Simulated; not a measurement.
# V_O in ThSiO4 (I4_1/amd), charge +2, part 2 of 2

One charge state (+2) of a vacancy in ThSiO4 (I4_1/amd), run in a cell of 48 host atoms with 1 O taken out.

Plane-wave PAW DFT, r2SCAN; relaxation and single points of a defect supercell at fixed charge in a uniform background.

So far: Starting point; Geometry, r2SCAN.

## 2. Geometry, r2SCAN (continued)

Level of this step: plane-wave PAW DFT, r2SCAN; relaxation of all atoms of a defect supercell at fixed charge in a uniform background.

Relaxation path:

```csv
step,energy less that of the first step (eV),largest force component (eV/Å)
1,0.0000,4.5608
2,-3.4230,4.2823
3,-5.0508,2.9196
4,-5.6824,1.1169
5,-5.9132,0.4690
6,-5.9863,0.2078
7,-5.9993,0.2344
8,-6.0067,0.0979
9,-6.0086,0.0206
10,-6.0086,0.0206
```

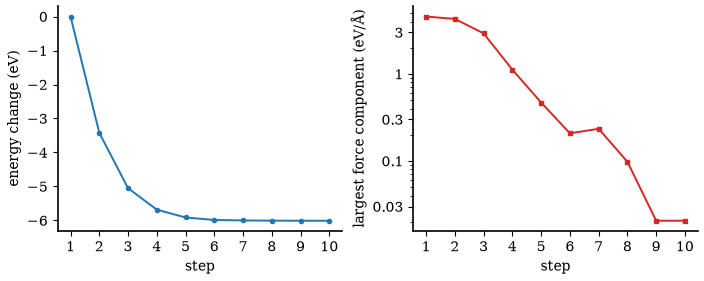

Energy and largest force along the relaxation.

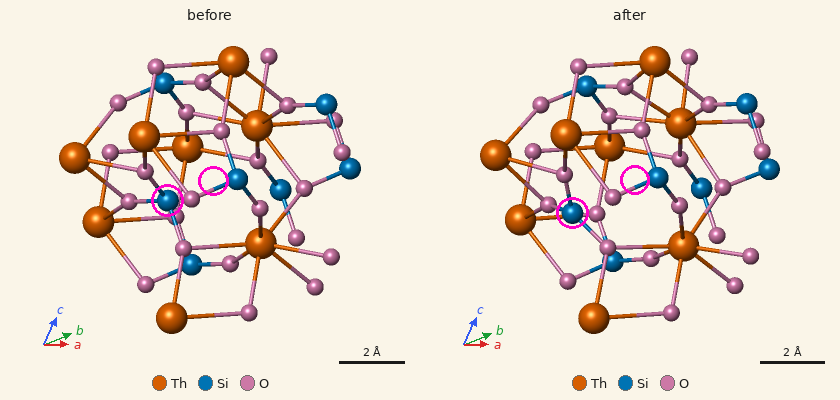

Before and after: the atoms that start within 5 Å of the centre. Si11, which moves most, is ringed if it is among them. A ring with no atom in it marks the empty centre.

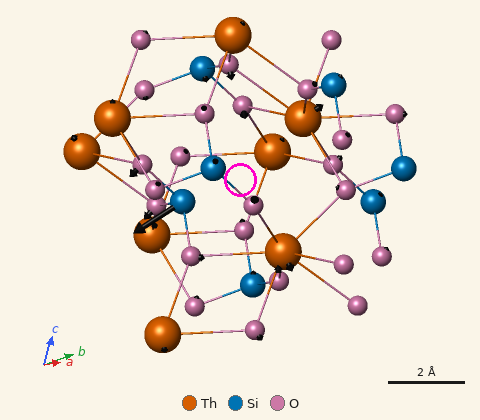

Displacements in the relaxation from the typed sites near the centre, exaggerated, the mean shift taken out; the longest in the cell stands for 0.73 Å. A ring marks the centre wherever it is empty.

The atoms that moved most (Å, from the sites as typed, ahead of the random displacement, the mean shift of all atoms taken out):

```csv
atom,dx,dy,dz,length
Si11,-0.655,0.000,-0.317,0.728
O46,-0.153,0.015,-0.029,0.156
O33,-0.153,-0.015,-0.029,0.156
Th6,0.134,0.000,0.058,0.146
Th4,-0.083,0.000,0.111,0.139
O25,-0.095,-0.022,0.083,0.128
O20,-0.095,0.022,0.083,0.128
O26,0.087,0.069,-0.049,0.121
```

The largest force component ends at 0.0206 eV/Å, within the tolerance of 0.03 eV/Å. The energy fell by 6.01 eV, counted from the randomly displaced start.

The atoms nearest to the centre after the run:

```csv
atom,distance (Å)
Si11,2.371
Th6,2.500
O30,2.511
Th4,2.604
O42,2.798
O46,2.864
O33,2.866
O25,2.941
O20,2.944
O23,2.963
O26,2.966
```

## 3. Single point

This run also reports how far each state near the gap is spread.

Input file qp2.point/input.yaml:

```yaml
crystal:
  checkpoint: "../qp2.relax_smeared.run"
  host: checkpoint
total_charge: 2
basis:
  ecutwfc: 500
  xc_grid: 2
hamiltonian:
  xc: r2scan
kpoints:
  mp_grid: { grid: [1, 1, 1] }
scf:
  occupations: { method: fermi_dirac, width: 0.01 }
  max_iter: 60
output:
  forces: true
  eigenvalues: true
  charged_corrections:
    epsilon: [3.7, 3.7, 3.93]
    static_epsilon: [14.53, 14.53, 12.47]
    defect_position: [0.494476, 0.670693, 0.505524]
  eigenstates: { localisation: true }
  populations: true
  band_densities: [{ bands: [v1, v1] }, { bands: [c1, c1] }]
  write_density: true
  write_potential: true
  volumetric_format: npy
  elf: true
checkpoint:
  read: "../qp2.relax_smeared.run"
  write: "../qp2.point.run"
  compress: false
  write_wavefunctions: false
  write_every: 100000
```

On the command line:

```
$ dft run input.yaml --threads 4 --pin off --max-ram 7536MiB --backend cpu --events-out ev --progress --plain --runs-dir out
```

Numbers of over 12 decimals in the logs are rounded to 6 here.

The program printed:

```text
[...]
crystal.checkpoint: the structure is that of <dir>, a `relax` run, at its step 10: its result, under r2scan at a charge of 2 e; 47 atoms read, 0 with a starting moment; crystal.structure_sha256 for this input is
Th: projections on atomic orbitals take those of the free atom [Xe 4f14 5d10] 5f0 6s2 6p6 6d2 7s2, of charge +0.00 (hamiltonian.pseudopotentials.projection_atoms); [...]
[...]
Crystal: 47 atoms, lattice volume = 647.190 Å³
Basis set: ecut = 500 eV, 16423 PW (Γ), exchange–correlation on 144×144×150 points (8 copies of the dense FFT grid, shifted against one another)
Bands: 203, of which v1, the nominal top of the filled ones, is band 156 counted from 1 (155 counted from 0)
Symmetry: 1 space group operations
[...]
k-points: 1
[...]
SCF iter   1: F=—  HF=-128801.635715 eV  |F-HF|=—  |Δ(HF+E_count)|=         —  Δρ=1.53e-6  dr2=1.88e-8  dr2_τ=5.41e-10  ethr=1.91e-11  ⟨swp⟩=4.0  Hψ=494  notcnv=0
[...]
SCF iter   2: F=-128801.635715 eV  HF=-128801.635715 eV  |F-HF|=5.88e-9  |Δ(HF+E_count)|=   6.84e-9  Δρ=9.56e-7  dr2=9.09e-9  dr2_τ=2.04e-10  ethr=6.02e-12  ⟨swp⟩=7.0  Hψ=1104  notcnv=0
SCF 1 converged in 2 iterations: F = -128801.635715 eV  dr2 = 9.09e-9
[...]
SCF converged after 2 iterations
Free energy (F): -128801.635715 eV
[...]
Internal energy: -128801.635715 eV  (E = F + TS)
E sigma→0 (E₀):  -128801.635715 eV
Fermi energy:    9.277518 eV
[...]
--- Forces (eV/Å), atoms counted from 1 ---
  atom   1  Th    -0.00011386     0.00429228     0.00073488
  atom   2  Th     0.01347797     0.00067044    -0.02060623
  [... 1 atom left out ...]
  atom   4  Th    -0.00789986    -0.00082578     0.00889137
  [... 1 atom left out ...]
  atom   6  Th     0.00623348     0.00053385    -0.00943096
  [... 4 atoms left out ...]
  atom  11  Si     0.00374562    -0.00170656     0.00178888
  [... 8 atoms left out ...]
  atom  20  O     -0.00356157     0.00528451     0.00114276
  [... 2 atoms left out ...]
  atom  23  O      0.00377814     0.00073462    -0.00197085
  [... 1 atom left out ...]
  atom  25  O     -0.00346463    -0.00479873     0.00147936
  [... 4 atoms left out ...]
  atom  30  O     -0.01033379    -0.00031166     0.00043570
  [... 2 atoms left out ...]
  atom  33  O     -0.00475906     0.00773868     0.00073932
  [... 8 atoms left out ...]
  atom  42  O     -0.00110313     0.00067304     0.00252074
  [... 3 atoms left out ...]
  atom  46  O     -0.00444125    -0.00658998     0.00131984
  [... 1 atom left out ...]
  max |Σ_I F_I| component: 4.84e-4 eV/Å
[...]
F Makov-Payne    = n/a  (the rows are of the electrons' constant alone; dft place-levels tells what screens the charge)
[...]
--- Band table (eV) ---
[...]
--- Löwdin populations: 47 sites ---
  site symbol       q [e]
     0     Th     10.5573
     1     Th     10.5725
  [... 1 atom left out ...]
     3     Th     10.5637
  [... 1 atom left out ...]
     5     Th     10.5326
  [... 4 atoms left out ...]
    10     Si      2.2540
  [... 8 atoms left out ...]
    19      O      6.6905
  [... 2 atoms left out ...]
    22      O      6.6940
  [... 1 atom left out ...]
    24      O      6.6905
  [... 4 atoms left out ...]
    29      O      6.6693
  [... 2 atoms left out ...]
    32      O      6.6783
  [... 8 atoms left out ...]
    41      O      6.6975
  [... 3 atoms left out ...]
    45      O      6.6782
  [... 1 atom left out ...]
  spilling = 0.007280 (of n_electrons = 312.000000)
--- Band densities, each state counted as filled ---
  window                                       electrons  max residual (eV)  cut levels
  bands: [v1, v1]                               2.000000             1.1e-9           0
  bands: [c1, c1]                               2.000000             6.6e-5           0
```

Run time: 6 s. Hardware: 4 threads of Arm Neoverse V1, shared host; peak memory 0.96 GiB; 21 s of CPU time.

From eigenstates.tsv, first k-point; energies on the run's zero. The participation number counts the atoms that a state is spread over, of 47; bands count from 0.

```csv
spin,band,energy (eV),occupation,participation,largest share on,share
both,150,6.758,2.00,21.3,O39,0.09
both,151,6.925,2.00,14.2,O38,0.10
both,152,6.947,2.00,13.0,O17,0.12
both,153,7.082,2.00,18.8,O34,0.08
both,154,7.124,2.00,22.6,O22,0.07
both,155,7.244,2.00,10.1,O41,0.11
both,156,11.311,0.00,9.2,Th6,0.22
both,157,12.325,0.00,7.8,Si11,0.30
both,158,12.673,0.00,5.3,Th6,0.30
both,159,12.766,0.00,3.7,Th6,0.45
both,160,12.774,0.00,7.0,Th4,0.26
```

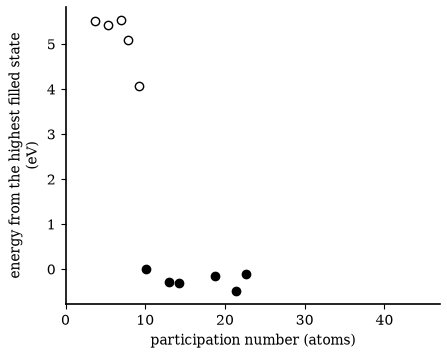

States next to the filling edge at the first k-point: energy against spread. Filled marks are occupied, open marks empty.

Under r2SCAN at the zone centre alone, the highest filled state is spread over 10 of 47 atoms, and the lowest empty one, 4.07 eV above it, is spread over 9 of 47 atoms.

Valence electrons by atom (Löwdin), nearest atoms first, with the excess over far atoms of the same element, which can also hold differences between inequivalent host sites (the log counts sites from 0):

```csv
atom,distance from the centre (Å),electrons,excess
Si11,2.37,2.254,-0.001
Th6,2.50,10.533,-0.025
O30,2.51,6.669,-0.011
Th4,2.60,10.564,0.006
O42,2.80,6.697,0.017
O46,2.86,6.678,-0.003
O33,2.87,6.678,-0.002
O25,2.94,6.691,0.010
```

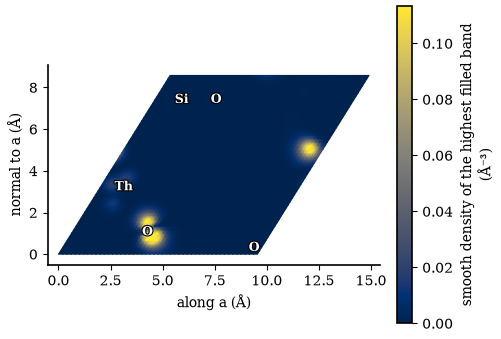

Smooth density of the highest filled band in the ac plane at fractional y = 0.671, through the centre, with atoms of Th and Si and O within 0.45 Å of it.

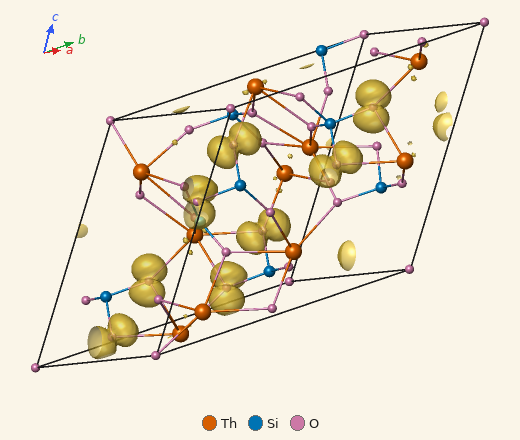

Surface of smooth density of the highest filled band = 0.028 Å⁻³, which holds about 70 % of the integral of its size. Bonds to atoms that aren't drawn are left out.

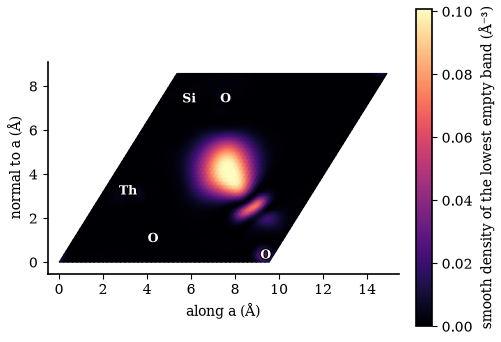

Smooth density of the lowest empty band in the ac plane at fractional y = 0.671, through the centre, with atoms of Th and Si and O within 0.45 Å of it.

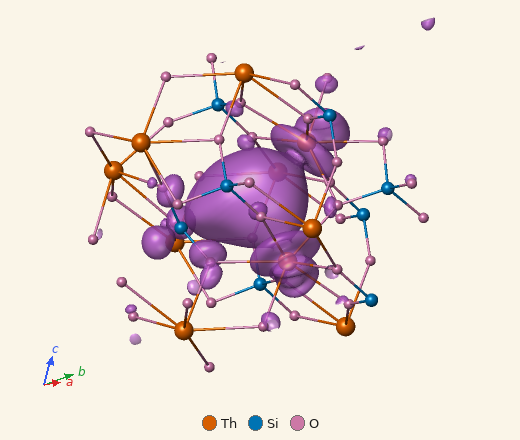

Surface of smooth density of the lowest empty band = 0.015 Å⁻³, which holds about 70 % of the integral of its size. Atoms within 5.5 Å of the centre are drawn.

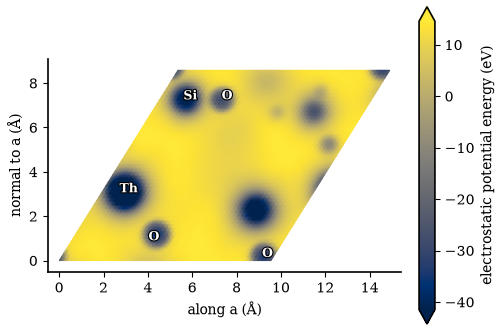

Electrostatic potential energy in the ac plane at fractional y = 0.671, through the centre, with atoms of Th and Si and O within 0.45 Å of it. With pseudopotentials it is smooth inside the atoms' cores, unlike the true potential.

From the caveats of place-levels on the r2SCAN run of this state at the zone centre alone, each cut to its opening words:

- charge +2: it parts from the run at its places by a charge that spreads by about 1.5 Å along one vector (1.4 Å or more is wide), by its potential at epsilon [3.7, 3.7, [...]
- charge +2: its only k-point is the zone centre, where a defect's energies can be off by tenths of an eV or more
- charge +2: its alignment with the host at atomic sites is doubtful: the mean over the far sites moves by +0.0596 eV from their farther parts to their nearer, more than [...]
- charge +2: the far atoms show a dipole or second moment of the defect's charge, for which the correction takes or leaves out 12.81 eV: further moments aren't read, and [...]
- charge +2: its displacements don't fall off away from the defect: farther atoms stand 0.035 Å off the host's places

## 4. Results

| Property | Result |
| --- | --- |
| charge | +2 |
| total moment | none, the run has no spin polarisation |
| energy gained in the first finished relaxation of this state as set up | 6.01 eV, from the randomly displaced start |
| largest displacement from the ideal sites | 0.73 Å |
| atoms nearest to the centre | Si 2.37, Th 2.50, O 2.51, Th 2.60, O 2.80, O 2.86, O 2.87 Å |
| highest filled state at the first k-point | spread over 10 of 47 atoms |
| lowest empty state at the first k-point | 4.07 eV above it, spread over 9 of 47 atoms |

In words: At charge +2 the cell relaxes by 6.01 eV from its start (a figure that depends in part on that start) in its first finished relaxation; after the last one (r2SCAN) atoms stand up to 0.73 Å from the ideal sites; at the first k-point the highest filled state is spread over 10 of 47 atoms and the lowest empty one lies 4.07 eV above it. place-levels (r2SCAN) holds charge +2 at 0 μB (lowest) and 2 μB (1.98 eV over the lowest), and puts (+2/+1) at 1.63 eV above the valence top, with a gap of 5.62 eV. The energy fell by 6.009 eV from the randomly displaced start; against the sites as typed, Si11 ends farthest off, by 0.73 Å, once the mean shift is taken out. Against a neutral run at the same places, place-levels reads the difference in charge as wide (1.55 Å where it is widest against the cell, wide from 1.37 Å); the carrier so read can be that of either run. Fixed occupations did not converge here, and a width of 0.01 eV did. Limits: sampling at the zone centre alone can move energies of charged and open-shell states by tenths of an eV or more in cells of this size; r2SCAN makes the gap too small and tends to spread out bound carriers; spin–orbit coupling, which can matter with heavy atoms, is left out.

[Logs are printed without paths, hosts, clocks, repeated set-up lines and the standing remarks that a program may print on its own settings, such as how far it seeks lower states.]

[Hosts, paths, dates, database ids (printed as entryN), source tags and the programs' standing remarks are cut or masked in the printed files.]

[A defect's name tells the site on which it was built; relaxed atoms can leave that site.]

[For some hosts the program warned that the k-mesh of the response run may be too coarse for force constants and the static dielectric constant; such warnings are not shown here.]
